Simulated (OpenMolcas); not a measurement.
**Nb²⁺ among point charges: CASSCF and CASPT2 levels and susceptibility**

How does a field of 4 point charges split the states of Nb²⁺, and what χT follows?

Method: state-averaged CASSCF and CASPT2, spin-orbit coupling by RASSI with atomic mean-field integrals. Code: OpenMolcas 26.06.

## 1. What is computed

- Species: Nb²⁺ (niobium, Z = 41, 39 electrons)
- Basis: ANO-RCC-VDZP [6s5p3d1f], 43 functions
- Scalar Hamiltonian: DKH2, point nucleus
- Inactive shells: 1s 2s 2p 3s 3p 3d 4s 4p
- Active space: 3 electrons in 5 orbitals (4d)
- Some configurations of this space: 4d3
- Orbitals: optimised for each spin and parity, averaged over all roots

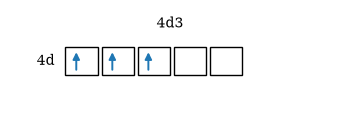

Outer shells as boxes.

The ion sits among 4 point charges of -0.98 e arranged as a square (D4h), 2.08 Å from the ion.

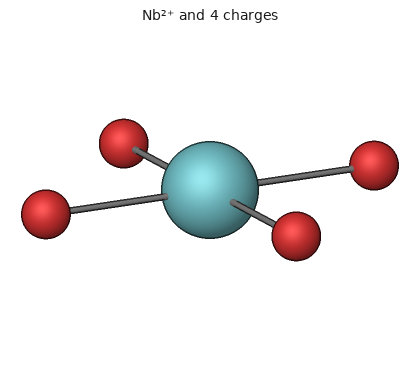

The ion and the point charges (red).

The work runs as a chain of OpenMolcas steps in one folder; each step below is one input file. Labels, J, g values, rates, χT and fits are worked out afterwards by a script from the matrices that RASSI stores. The input lists half of the charges; inversion (Group=XYZ) makes the rest.

## 2. Basis and integrals

The input, a.inp:

```
&GATEWAY
Coord
1

Nb 0.0 0.0 0.0
Basis=ANO-RCC-VDZP
Group=XYZ
NoMove
AngMom=0.0 0.0 0.0
AMFI
XField
2 Angstrom 0
2.080000 0.000000 0.000000 -0.980000
0.000000 2.080000 0.000000 -0.980000
&SEWARD
```

Command:

```sh
> OMP_NUM_THREADS=1 MOLCAS_MEM=1689 MOLCAS_PROJECT=a pymolcas a.inp > a.log
```

The log of the run:

```text
Basis set label: NB.ANO-RCC...6S5P3D1F.

      Electronic valence basis set:
      ------------------
      Associated Effective Charge  41.000000 au
      Associated Actual Charge     41.000000 au
      Nuclear Model: Point charge

      Shell  nPrim  nBasis  Cartesian Spherical Contaminant
         s      21       6        X
         p      18       5        X
         d      13       3                 X
         f       6       1                 X
                  Relativistic Douglas-Kroll-Hess integrals:
                    - DKH order of Hamiltonian: 2
                    - DKH order of Properties : 0
                  Atomic mean-field integrals
```

## 3. Reference wave functions, quartets of even parity, 10 roots

The input, a.inp:

```
&RASSCF
FileOrb=start.orb
Symmetry=1
Spin=4
nActEl=3 0 0
Inactive=9 9
Ras2=5 0
CIRoot=10 10 1
SDav=10
CIMx=300
Iter=120 100
PrWF=0.3
OrbListing=Nothing
MaxOrb=0
>>> COPY $Project.JobIph JOB001
```

start.orb holds the contracted functions of the basis, ordered by shell, or the orbitals of the step before.

The log of the run:

```text
Wave function specifications:
      -----------------------------

      Number of closed shell electrons          36
      Number of electrons in active shells       3
      Max number of holes in RAS1 space          0
      Max nr of electrons in RAS3 space          0
      Number of inactive orbitals               18
      Number of active orbitals                  5
      Number of secondary orbitals              20
      Spin quantum number                      1.5
      State symmetry                             1
Orbital specifications:
      -----------------------

      Symmetry species                           1   2
                                                ag  au
      Frozen orbitals                            0   0
      Inactive orbitals                          9   9
      Active orbitals                            5   0
      RAS1 orbitals                              0   0
      RAS2 orbitals                              5   0
      RAS3 orbitals                              0   0
      Secondary orbitals                         7  13
      Deleted orbitals                           0   0
      Number of basis functions                 21  22
      Number of CSFs                            10
      Number of root(s) required                10
      Iter CI   SX   CI       RASSCF       Energy    max ROT     max BLB   max BLB  Level Ln srch  Step   QN
          iter iter root      energy       change     param      element    value   shift minimum  type update
 Nr of preliminary CI iterations:   1
      Total energies have been shifted. Add                -3000.00 au
        1   1    7    0  -818.05319892    0.00E+00   1.28E-01*   7  13 2 -9.75E-02*  0.47   0.00    SX    NO
        2   1    6    0  -818.09637769   -4.32E-02* -9.13E-02    9  15 2  3.79E-02*  0.49   0.00    SX    NO
        3   1    6    0  -818.10453618   -8.16E-03* -6.88E-02   12  15 1 -2.35E-02*  0.47   0.00    SX    NO
        4   1    6    0  -818.10815621   -3.62E-03* -5.12E-02   12  15 1 -1.74E-02*  0.47   0.00    SX    NO
        5   1    6    0  -818.11002734   -1.87E-03* -6.60E-02   12  15 1 -1.29E-02*  0.46   2.50    LS   YES
        6   1    6    0  -818.11158138   -1.55E-03* -6.09E-02   12  15 1 -6.95E-03*  0.46   2.06    LS   YES
        7   1    6    0  -818.11213879   -5.57E-04* -1.61E-02    9  15 2 -8.15E-03*  0.46   1.16    QN   YES
        8   1    6    0  -818.11229648   -1.58E-04* -1.20E-02    9  15 2 -2.97E-03*  0.46   1.77    LS   YES
        9   1    6    0  -818.11233297   -3.65E-05*  3.76E-03   14  21 1 -1.21E-03*  0.46   1.03    QN   YES
       10   1    5    0  -818.11234240   -9.43E-06* -8.89E-04   12  16 1 -2.25E-04*  0.46   1.14    QN   YES
       11   1    5    0  -818.11234285   -4.51E-07* -4.84E-04   12  16 1 -9.25E-05   0.46   1.31    QN   YES
       12   1    4    0  -818.11234294   -8.52E-08* -1.55E-04   14  21 1  3.30E-05   0.46   1.30    QN   YES
       13   1    4    0  -818.11234295   -1.04E-08* -3.15E-05    9  15 2 -1.49E-05   0.46   1.15    QN   YES
       14   1    3    0  -818.11234295   -5.72E-10   6.14E-06    9  15 2 -4.76E-06   0.46   1.24    QN   YES
      Convergence after 14 iterations
       15   1    3    0  -818.11234295   -5.68E-11   6.14E-06    9  12 2  9.59E-07   0.46   1.24    QN   YES
      Natural orbitals and occupation numbers for root  1
      sym 1:   0.031484   0.968516   1.000000   0.968516   0.031484
      Natural orbitals and occupation numbers for root  2
      sym 1:   0.045887   0.045887   1.000000   0.954113   0.954113
      Natural orbitals and occupation numbers for root  3
      sym 1:   0.954113   0.954113   1.000000   0.045887   0.045887
::    RASSCF root number  1 Total energy:  -3818.18159272
::    RASSCF root number  2 Total energy:  -3818.16463062
::    RASSCF root number  3 Total energy:  -3818.16463062
::    RASSCF root number  4 Total energy:  -3818.13999448
::    RASSCF root number  5 Total energy:  -3818.12483452
::    RASSCF root number  6 Total energy:  -3818.12483452
::    RASSCF root number  7 Total energy:  -3818.09901970
::    RASSCF root number  8 Total energy:  -3818.07362195
::    RASSCF root number  9 Total energy:  -3818.02513517
::    RASSCF root number 10 Total energy:  -3818.02513517
```

## 4. Reference wave functions, doublets of even parity, 40 roots

The input, a.inp:

```
&RASSCF
FileOrb=start.orb
Symmetry=1
Spin=2
nActEl=3 0 0
Inactive=9 9
Ras2=5 0
CIRoot=40 40 1
SDav=40
CIMx=300
Iter=120 100
PrWF=0.3
OrbListing=Nothing
MaxOrb=0
>>> COPY $Project.JobIph JOB002
```

The log of the run:

```text
Wave function specifications:
      -----------------------------

      Number of closed shell electrons          36
      Number of electrons in active shells       3
      Max number of holes in RAS1 space          0
      Max nr of electrons in RAS3 space          0
      Number of inactive orbitals               18
      Number of active orbitals                  5
      Number of secondary orbitals              20
      Spin quantum number                      0.5
      State symmetry                             1
Orbital specifications:
      -----------------------

      Symmetry species                           1   2
                                                ag  au
      Frozen orbitals                            0   0
      Inactive orbitals                          9   9
      Active orbitals                            5   0
      RAS1 orbitals                              0   0
      RAS2 orbitals                              5   0
      RAS3 orbitals                              0   0
      Secondary orbitals                         7  13
      Deleted orbitals                           0   0
      Number of basis functions                 21  22
      Number of CSFs                            40
      Number of root(s) required                40
      Iter CI   SX   CI       RASSCF       Energy    max ROT     max BLB   max BLB  Level Ln srch  Step   QN
          iter iter root      energy       change     param      element    value   shift minimum  type update
 Nr of preliminary CI iterations:   1
      Total energies have been shifted. Add                -3000.00 au
        1   1    6    0  -818.04299165    0.00E+00  -1.15E-02   10  17 1 -6.66E-03*  0.42   0.00    SX    NO
        2   1    6    0  -818.04355147   -5.60E-04*  3.82E-03    7  15 2 -5.20E-03*  0.41   0.00    SX    NO
        3   1    5    0  -818.04362364   -7.22E-05*  2.00E-03    7  15 2 -1.51E-03*  0.41   0.00    SX    NO
        4   1    5    0  -818.04363549   -1.19E-05*  1.03E-03    7  15 2 -6.63E-04*  0.41   0.00    SX    NO
        5   1    5    0  -818.04363757   -2.08E-06*  7.63E-04    7  15 2 -2.53E-04*  0.41   1.74    LS   YES
        6   1    5    0  -818.04363803   -4.63E-07* -1.88E-04    9  13 2  6.71E-05   0.41   1.00    QN   YES
        7   1    4    0  -818.04363805   -2.25E-08* -1.97E-04   12  16 1 -2.71E-05   0.41   1.95    QN   YES
        8   1    3    0  -818.04363806   -7.88E-09  -3.67E-06    7  12 2 -4.98E-06   0.41   1.00    QN   YES
      Convergence after  8 iterations
        9   1    3    0  -818.04363806   -4.27E-11  -3.67E-06    7  12 2 -1.18E-06   0.41   1.00    QN   YES
      Natural orbitals and occupation numbers for root  1
      sym 1:   0.325437   0.013146   1.649303   0.686677   0.325437
      Natural orbitals and occupation numbers for root  2
      sym 1:   0.017793   0.937223   1.713507   0.157098   0.174379
      Natural orbitals and occupation numbers for root  3
      sym 1:   0.174379   0.017793   1.713507   0.937223   0.157098
::    RASSCF root number  1 Total energy:  -3818.13424559
::    RASSCF root number  2 Total energy:  -3818.13240542
::    RASSCF root number  3 Total energy:  -3818.13240542
::    RASSCF root number  4 Total energy:  -3818.13071079
::    RASSCF root number  5 Total energy:  -3818.12665828
::    RASSCF root number  6 Total energy:  -3818.12091682
::    RASSCF root number  7 Total energy:  -3818.12091682
::    RASSCF root number  8 Total energy:  -3818.11971087
::    RASSCF root number  9 Total energy:  -3818.10862404
::    RASSCF root number 10 Total energy:  -3818.10508123
::    RASSCF root number 11 Total energy:  -3818.10508123
::    RASSCF root number 12 Total energy:  -3818.10072742
::    RASSCF root number 13 Total energy:  -3818.10072741
::    RASSCF root number 14 Total energy:  -3818.09351894
::    RASSCF root number 15 Total energy:  -3818.08617451
::    RASSCF root number 16 Total energy:  -3818.08261582
::    RASSCF root number 17 Total energy:  -3818.07754362
::    RASSCF root number 18 Total energy:  -3818.06616813
::    RASSCF root number 19 Total energy:  -3818.06616813
::    RASSCF root number 20 Total energy:  -3818.05965017
::    RASSCF root number 21 Total energy:  -3818.05965017
::    RASSCF root number 22 Total energy:  -3818.05247047
::    RASSCF root number 23 Total energy:  -3818.04868882
::    RASSCF root number 24 Total energy:  -3818.04682044
::    RASSCF root number 25 Total energy:  -3818.03200737
::    RASSCF root number 26 Total energy:  -3818.03024016
::    RASSCF root number 27 Total energy:  -3818.01800756
::    RASSCF root number 28 Total energy:  -3818.01399719
::    RASSCF root number 29 Total energy:  -3818.01399718
::    RASSCF root number 30 Total energy:  -3818.01010916
```

[end of part 1 of 2]

Cost: of two timed runs behind this, the shorter took 3.8 s of wall time and the longer 13 s, on one thread of Intel Xeon Platinum 8488C (Sapphire Rapids). The hosts were shared with other jobs, which can slow a run.
